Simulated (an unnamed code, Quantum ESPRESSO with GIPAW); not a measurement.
**Shieldings and field gradients in LiHF2**

The task is to compute NMR shifts of LiHF2 site by site and to simulate its spectra.

Main program and level: Quantum ESPRESSO with GIPAW 8.0dev (patched build); DFT, PBE, plane-wave PAW (pslibrary 1.0.0 recipes), scalar-relativistic, GIPAW; a patched development version of the program.

## Step 1: Set-up

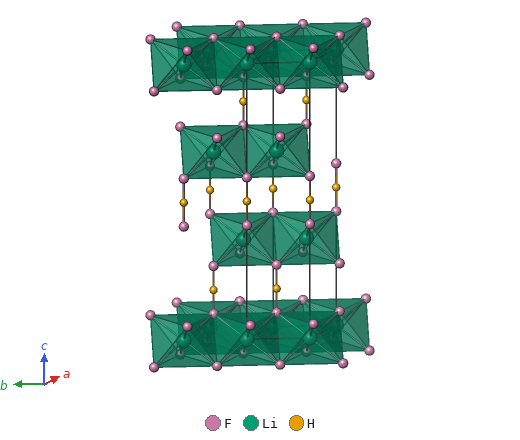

Start, viewed from a free direction; fluorine pink, lithium teal, hydrogen orange. 1×2×1 cells are drawn. This picture shows the conventional cell, with its axes. Some periodic images of atoms are drawn too.

The cell is a computed entry of the Materials Project; it need not be the form that is stable at ambient conditions.

A relaxation of the atoms beforehand (Quantum ESPRESSO with GIPAW) moved none by more than 0.003 Å.

## Step 2: Ground state

First the ground state. The response equations take the occupied wavefunctions as exact, so conv_thr is set much tighter than for an energy. No empty states are asked for: the response is solved without them. The mesh has a spacing of 0.42 Å⁻¹ at most. The PAW files were made with ld1.x from the pslibrary 1.0.0 recipes, with GIPAW reconstruction switched on.

scf.in

```
&control
  calculation = 'scf'
  prefix = 'x'
  outdir = './tmp/'
  pseudo_dir = './'
/
&system
  ibrav = 0
  nat = 4
  ntyp = 3
  ecutwfc = 55
  ecutrho = 330
  nbnd = 9
/
&electrons
  conv_thr = 1.0d-10
  mixing_beta = 0.7
  electron_maxstep = 100
/
ATOMIC_SPECIES
  F 18.998 F.pbe-n-kjpaw_psl.1.0.0-gipaw.UPF
  Li 6.940 Li.pbe-sl-kjpaw_psl.1.0.0-gipaw.UPF
  H 1.008 H.pbe-kjpaw_psl.1.0.0-gipaw.UPF
CELL_PARAMETERS angstrom
  1.46698359 0.84696337 4.36668872
  -1.46698359 0.84696337 4.36668872
  0.00000000 -1.69392674 4.36668872
ATOMIC_POSITIONS crystal
  F 0.58690195 0.58690195 0.58690195
  F 0.41309805 0.41309805 0.41309805
  Li -0.00000000 0.00000000 0.00000000
  H 0.50000000 0.50000000 0.50000000
K_POINTS automatic
  6 6 6 0 0 0
```

The run is started by

```sh
$ mpirun -np 2 pw.x -nk 2 -in scf.in > scf.out
```

The program printed:

```text
using ibrav=0 with symmetry is DISCOURAGED, use correct ibrav instead

     bravais-lattice index     =            0
     lattice parameter (alat)  =       8.8510  a.u.
     unit-cell volume          =     219.6797 (a.u.)^3
     number of atoms/cell      =            4
     number of atomic types    =            3
     number of electrons       =        18.00
     number of Kohn-Sham states=            9
     kinetic-energy cutoff     =      55.0000  Ry
     charge density cutoff     =     330.0000  Ry
     scf convergence threshold =      1.0E-10
     mixing beta               =       0.7000
     number of iterations used =            8  plain     mixing
     Exchange-correlation= SLA-PW-PBX-PBC
                           (   1   4   3   4   0   0   0)
[...]
F                 7.00    18.99800     F ( 1.00)
     Li                3.00     6.94000     Li( 1.00)
     H                 1.00     1.00800     H ( 1.00)

     12 Sym. Ops., with inversion, found
[...]
number of k points=    32
[...]
Dense  grid:    22163 G-vectors     FFT dimensions: (  54,  54,  54)

     Smooth grid:    12057 G-vectors     FFT dimensions: (  45,  45,  45)

     Check: negative core charge=   -0.000003

     Initial potential from superposition of free atoms

     starting charge      17.9954, renormalised to      18.0000
     Starting wfcs are   14 randomized atomic wfcs

     Self-consistent Calculation

     iteration #  1     ecut=    55.00 Ry     beta= 0.70
     Davidson diagonalization with overlap
     ethr =  1.00E-02,  avg # of iterations =  2.0

     total energy              =    -135.17754518 Ry
     estimated scf accuracy    <       0.29110795 Ry

     iteration #  2     ecut=    55.00 Ry     beta= 0.70
     Davidson diagonalization with overlap
     ethr =  1.62E-03,  avg # of iterations =  3.0

     total energy              =    -135.27033663 Ry
     estimated scf accuracy    <       0.17562040 Ry

     iteration #  3     ecut=    55.00 Ry     beta= 0.70
     Davidson diagonalization with overlap
     ethr =  9.76E-04,  avg # of iterations =  2.0

     total energy              =    -135.30415895 Ry
     estimated scf accuracy    <       0.00155397 Ry

[...]
total energy              =    -135.30583401 Ry
[...]
iteration # 10     ecut=    55.00 Ry     beta= 0.70
     Davidson diagonalization with overlap
     ethr =  9.18E-12,  avg # of iterations =  2.8

     total energy              =    -135.30583401 Ry
     estimated scf accuracy    <          4.1E-10 Ry

     iteration # 11     ecut=    55.00 Ry     beta= 0.70
     Davidson diagonalization with overlap
     ethr =  2.29E-12,  avg # of iterations =  4.2

     End of self-consistent calculation
     [one-electron energies left out]

!    total energy              =    -135.30583401 Ry
     total all-electron energy =      -416.131279 Ry
     estimated scf accuracy    <          4.0E-12 Ry

     The total energy is the sum of the following terms:
     one-electron contribution =     -57.77103795 Ry
     hartree contribution      =      37.11501949 Ry
     xc contribution           =     -23.71598084 Ry
     ewald contribution        =     -68.66931695 Ry
     one-center paw contrib.   =     -22.26451775 Ry

     convergence has been achieved in  11 iterations
[...]
JOB DONE.
```

It converged in 11 cycles to an estimated accuracy of 4e-12 Ry, on 32 irreducible k-points.

## Step 3: GIPAW: job nmr

The job finds the current that a weak uniform field induces (applied as a long wave, q_gipaw) and the field that this current makes at each nucleus. On atoms with p or d valence electrons much of the paramagnetic part arises close to the nucleus, where the PAW partial waves rebuild the true states. pawproj makes the reconstruction use the PAW data sets' own projectors.

nmr.in

```
&inputgipaw
  job = 'nmr'
  prefix = 'x'
  tmp_dir = './tmp/'
  restart_mode = 'from_scratch'
  verbosity = 'low'
  q_gipaw = 0.01
  spline_ps = .true.
  conv_threshold = 1.0d-14
  use_nmr_macroscopic_shape = .true.
  pawproj(1) = .true.
  pawproj(2) = .true.
  pawproj(3) = .true.
/
```

The run is started by

```sh
$ mpirun -np 2 gipaw.x -nk 2 -in nmr.in > nmr.out
```

The program printed:

```text
[banner, memory and clock lines left out]
[a note of our patched build left out]

     Parallelizing q-star over 1 images

     IMPORTANT: XC functional enforced from input :
     Exchange-correlation= PBE
                           (   1   4   3   4   0   0   0)
     Any further DFT definition will be discarded
     Please, verify this is what you really want

     Check: negative core charge=   -0.000003
[...]
projs nearly linearly dependent: l=0  n1,n2= 1, 2  s=  0.99968852
[...]
WARNING: some symmetry operations do not permute x, y and z, so the susceptibility and the shape term are
     wrong: all shieldings move alike (in wurtzite BN nosym gave 13 and 6 ppm more at 3 and 6 points an axis).
     Run pw.x with nosym, and raise the mesh until the susceptibility stays

     alpha_pv=     80.9345 eV

     spline_ps is .false., expect some extrapolation errors

     q-space interpolation up to    66.00 Rydberg

     GIPAW job: nmr
     NMR macroscopic correction: yes
             0.6667          0.0000          0.0000
             0.0000          0.6667          0.0000
             0.0000          0.0000          0.6667
[...]
Computing the magnetic susceptibility     isolve=0    ethr=  0.1000E-13
     Starting from scratch
     k-point #    1 of    16      pool #  1
[...]
cdiaghg: 4 of 32 basis vectors are nearly dependent and left out; further cases are not reported
[...]
End of magnetic susceptibility calculation

     f-sum rule (1st term):
           -14.1152         -0.0000         -0.0000
             0.0000        -14.1152         -0.0000
            -0.0000          0.0000        -14.1605

     f-sum rule (2nd term):
            -0.7495          0.0000         -0.0000
             0.0000         -0.7495         -0.0000
             0.0000         -0.0000         -0.7038

     f-sum rule (should be   -14.8584):
           -14.8647         -0.0000         -0.0000
             0.0000        -14.8647         -0.0000
            -0.0000          0.0000        -14.8643

[... susceptibilities left out ...]
     Contributions to the NMR chemical shifts: -------------------------------

     Macroscopic shape contribution in ppm:                    6.65
             6.9074          0.0000         -0.0000
             0.0000          6.9074          0.0000
            -0.0000          0.0000          6.1239

     Core contribution in ppm:

     Atom  1  F   pos: (  0.000000  0.000000  1.641523)  core sigma:         306.42
     Atom  2  F   pos: ( -0.000000 -0.000000  1.155406)  core sigma:         306.42
     Atom  3  Li  pos: (  0.000000  0.000000  0.000000)  core sigma:           0.00
     Atom  4  H   pos: (  0.000000  0.000000  1.398464)  core sigma:           0.00

     Bare contribution in ppm:

     Atom  1  F   pos: (  0.000000  0.000000  1.641523)  bare sigma:          98.50
[...]
Atom  2  F   pos: ( -0.000000 -0.000000  1.155406)  bare sigma:          98.50
[...]
Atom  3  Li  pos: (  0.000000  0.000000  0.000000)  bare sigma:          12.38
[...]
Atom  4  H   pos: (  0.000000  0.000000  1.398464)  bare sigma:           5.32
[...]
Diamagnetic contribution in ppm:

     Atom  1  F   pos: (  0.000000  0.000000  1.641523)  dia sigma:          43.37
[...]
Atom  2  F   pos: ( -0.000000 -0.000000  1.155406)  dia sigma:          43.37
[...]
Atom  3  Li  pos: (  0.000000  0.000000  0.000000)  dia sigma:          70.83
[...]
Atom  4  H   pos: (  0.000000  0.000000  1.398464)  dia sigma:           0.73
[...]
Paramagnetic contribution in ppm:

     Atom  1  F   pos: (  0.000000  0.000000  1.641523)  para sigma:         183.10
[...]
Atom  2  F   pos: ( -0.000000 -0.000000  1.155406)  para sigma:         183.10
[...]
Atom  3  Li  pos: (  0.000000  0.000000  0.000000)  para sigma:          -1.33
[...]
Atom  4  H   pos: (  0.000000  0.000000  1.398464)  para sigma:           0.00
[...]
Paramagnetic US occ-occ contribution in ppm:

     Atom  1  F   pos: (  0.000000  0.000000  1.641523)  para_oo sigma:          -1.08
[...]
Atom  2  F   pos: ( -0.000000 -0.000000  1.155406)  para_oo sigma:          -1.08
[...]
Atom  3  Li  pos: (  0.000000  0.000000  0.000000)  para_oo sigma:          -0.01
[...]
Atom  4  H   pos: (  0.000000  0.000000  1.398464)  para_oo sigma:           0.00
[...]
Paramagnetic US L_R Q_R contribution in ppm:

     Atom  1  F   pos: (  0.000000  0.000000  1.641523)  para_lq sigma:        -296.28
[...]
Atom  2  F   pos: ( -0.000000 -0.000000  1.155406)  para_lq sigma:        -296.28
[...]
Atom  3  Li  pos: (  0.000000  0.000000  0.000000)  para_lq sigma:          -0.22
[...]
Atom  4  H   pos: (  0.000000  0.000000  1.398464)  para_lq sigma:           0.00
[...]
Total NMR chemical shifts in ppm: ---------------------------------------
     (adopting the Simpson convention for anisotropy and asymmetry)-----------

     Atom  1  F   pos: (  0.000000  0.000000  1.641523)  Total sigma:         340.66
           305.2074          0.0000          0.0000
            -0.0000        305.2074         -0.0000
            -0.0000         -0.0000        411.5740

     F       1    anisotropy:    106.37    eta:    0.0000
[...]
Atom  2  F   pos: ( -0.000000 -0.000000  1.155406)  Total sigma:         340.66
[... its tensor is left out ...]
     Atom  3  Li  pos: (  0.000000  0.000000  0.000000)  Total sigma:          88.31
            89.4094         -0.0000         -0.0000
            -0.0000         89.4094          0.0000
             0.0000          0.0000         86.1052

     Li      3    anisotropy:     -3.30    eta:    0.0000
[...]
Atom  4  H   pos: (  0.000000  0.000000  1.398464)  Total sigma:          12.69
            -2.5360          0.0000         -0.0000
             0.0000         -2.5360         -0.0000
            -0.0000         -0.0000         43.1541

     H       4    anisotropy:     45.69    eta:    0.0000
[...]
```

The f-sum rule is met to 0.0063 of 14.9 (0.04 %). Converged shieldings require that this miss be small, but a small miss does not prove them. gipaw.x warns that with these symmetry operations the susceptibility and the shape term are unreliable; the other terms are not touched.

From the symmetric part of each tensor, with principal values σ11 ≤ σ22 ≤ σ33: σ_iso is their mean, the span is σ33 − σ11 and the skew 3(σ_iso − σ22)/span. (gipaw.x prints an anisotropy in another convention.)

```
site  atom no.  atoms in cell  σ_iso (ppm)  span (ppm)   skew
   F         1              2        334.0       107.2   1.00
  Li         3              1        81.66        2.52  -1.00
   H         4              1         6.05       46.47   1.00
```

The printed totals hold a macroscopic shape term of 6.6 ppm, which is taken off the shieldings here and below (some reference lines add a sphere's term back, as they say). It is the term of a spherical sample, from the valence susceptibility, a rough estimate, since the susceptibility converges slowly and lacks part of the PAW terms, above all in hexagonal and trigonal cells. Differences within the crystal don't depend on it, but shieldings of different compounds can't be compared to better than a few ppm without it.

An axis of order three or more runs through F, Li and H, so two principal values coincide and the skew is ±1. In this run the largest span is that of F (site symmetry 3m), with principal values 298.3, 298.3 and 405.5 ppm. On F the most shielded direction lies along its short bond to H: a field along the bond can't mix the bonding orbital with those across it, so the paramagnetic term is smallest there.

## Step 4: Electric field gradients

2H has a quadrupole moment, which couples to the field gradient and broadens the lines. The gradient is a property of the ground-state density and needs no response; it is taken from a second code that counts the whole PAW charge. C_Q = eQV_zz/h, with Q = 0.00285783 barn for 2H.

This step: DFT, PBE, plane-wave PAW, default files (PAW set soft_2), scalar-relativistic, field gradients (unnamed code), on the same atoms.

input.yaml

```yaml
crystal:
  lattice:
    - [1.4669835874, 0.8469633691, 4.3666887241]
    - [-1.4669835874, 0.8469633691, 4.3666887241]
    - [0.0, -1.6939267382, 4.3666887241]
  atoms:
    - { symbol: F, position: [0.5869019539, 0.5869019539, 0.5869019539] }
    - { symbol: F, position: [0.4130980461, 0.4130980461, 0.4130980461] }
    - { symbol: Li, position: [0.0, 0.0, 0.0] }
    - { symbol: H, position: [0.5, 0.5, 0.5] }
kpoints:
  mp_grid: { grid: [7, 7, 7] }
scf:
  occupations: { method: fixed }
hamiltonian:
  xc: pbe
output:
  forces: false
  stress: false
  efg: { quadrupole_moments_barn: { Li: -0.0401, H: 0.00285783 } }
```

The run is started by

```sh
$ dft run input.yaml --threads 2 --pin off --max-ram 4096MiB --backend cpu --events-out ev --progress --plain --runs-dir out
```

The program printed:

```text
[... set-up, SCF cycles and energies left out ...]
--- PAW observables at the nuclei: V_zz in 10²¹ V/m², potentials from the cell's mean, atoms counted from 1 ---
  atom   1  F  V_zz =   +10.356047   η = 0.0000   by run symmetry: allowed
  atom   2  F  V_zz =   +10.356047   η = 0.0000   by run symmetry: allowed
  atom   3  Li V_zz =    -0.000954   η = 0.0000   by run symmetry: allowed   C_q = +0.0009 MHz
  atom   4  H  V_zz =    +0.971119   η = 0.0000   by run symmetry: allowed   C_q = +0.0671 MHz
[the lines on potentials at the nuclei are left out]
```

It took 0.73 s on 2 threads; peak memory 0.27 GiB.

The same from gipaw.x, job efg, which warns that it leaves out the neighbours' augmentation charge. V_zz in 10²¹ V/m²:

```
site  unnamed  gipaw.x  η_Q, first  η_Q, second
   F  10.356   10.535        0.00         0.00
   H   0.971    4.931        0.00         0.00
```

Among gradients over 0.05 the ratio is farthest from one on H, by 408 %; the first column is used below.

## Step 5: Sites, surroundings and shifts

A shielding is counted from the bare nucleus and a shift from a reference compound, with the opposite sign. Here the reference is a mean over several measured solids, with the slope held at one.

To turn shieldings into shifts, lines fitted to measured solids are used. 7Li: δ = (88.06 − σ), zero at aqueous Li+, fitted to 5 measured values, from Li2O, Li2S, LiBr, LiCl and LiF, with a scatter of 1.1 ppm r.m.s., with σ taken with the shape term of a sphere (6.6 ppm here). Kinds of site that fitted badly were split off after the misses were seen, so the scatter is that of the points kept.

Covalently bonded atoms count as neighbours within 1.18 times the sum of their radii. Otherwise a cation's neighbours lie within 1.2 times its shortest bond (1.3 for large cations, each anion's radius taken off where they differ), and an anion's are the cations that count it.

```
site  atom no.  atoms in cell           surroundings     bonds (Å)  δ_iso (ppm)  C_Q (MHz)   η_Q
   F         1              2    bound to H and 3 Li  1.14 to 1.99            -          -     -
  Li         3              1                   LiF6         1.990        -0.25      0.001  0.00
   H         4              1  centred between two F         1.138            -      0.067  0.00
```

Simulated spectrum, 7Li fast MAS, 20 T (331.0 MHz), lines broadened by 0.5 ppm; rigid lattice, with dipolar and J couplings and satellite transitions left out: a single narrow line at -0.24 ppm.

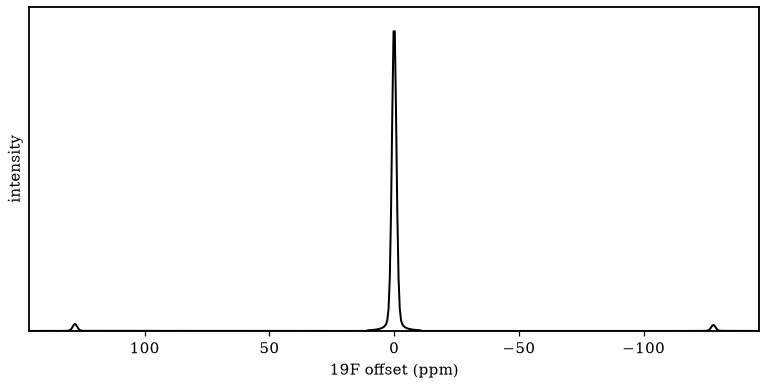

Simulated spectrum: 19F MAS at 60 kHz, 11.7 T (468.9 MHz), lines broadened by 2 ppm; the axis counts ppm from the isotropic position of F, as −Δσ; rigid lattice, with dipolar and J couplings left out. Lines over 1.5 % of the strongest (ppm: area): 128.0: 0.02, 0.0: 1.00, -128.0: 0.02. Spinning sidebands lie 128.0 ppm apart.

## Step 6: What the settings change

Each row names what was changed: the structure as given shows what the relaxation did; another q tests the long-wave limit; GIPAW's default projectors test the reconstruction; the other centring of the mesh tests the sampling; another mesh tests the sampling of the zone.

Changes of σ_iso (ppm) against the run above (PBE, cutoffs 55 and 330 Ry, mesh 6×6×6).

```
                   run  f-sum miss     F     Li      H
    structure as given      0.0063  +0.4  +0.02  +0.00
          q_gipaw 0.03      0.0063  -0.1  +0.01  -0.00
GIPAW's own projectors      0.0063  -0.5  +0.01  -0.00
          mesh shifted      0.0063  +0.0  -0.00  -0.00
            mesh 8×8×8      0.0062  +0.0  -0.00  +0.00
```

The largest move is -0.5 ppm, on F, from GIPAW's own projectors.

## Step 7: Outcome

- 7Li shift: -0.25 ppm
- 19F shielding without shape term: 334.0 ppm
- 1H shielding without shape term: 6.05 ppm
- 2H size of C_Q: 0.067 MHz

**Reading.** 7Li has one site (LiF6), with isotropic shift -0.25 ppm. Going to mesh 8×8×8 changes no isotropic shielding by more than 0.03 ppm, so the main run is converged in that respect. A higher cutoff was not carried through on these files. Hydrogen's values are less sure: spans of ¹H carry errors of some ppm on PAW files, the bulk susceptibility matters on its narrow scale, and it is treated as a fixed classical nucleus at 0 K. This build of gipaw.x prints that it is not audited and that its numbers are no references by themselves. It also reports spline_ps as false although the input sets it; why was not traced. The sphere term behind these shifts is unreliable in hexagonal and trigonal cells, by up to a few ppm.

[Banner, clock, file and message-heading lines were taken out of the pw.x and gipaw.x logs.]

[Logs are printed without paths, hosts, clocks, repeated set-up lines and the standing remarks that a program may print on its own settings, such as how far it seeks lower states.]

[Hosts, paths, dates, database ids (printed as entryN), source tags and the programs' standing remarks are cut or masked in the printed files.]

[Where no reference line passes its bar on scatter, no shift is given, so a measured shift of this compound may stand uncompared.]
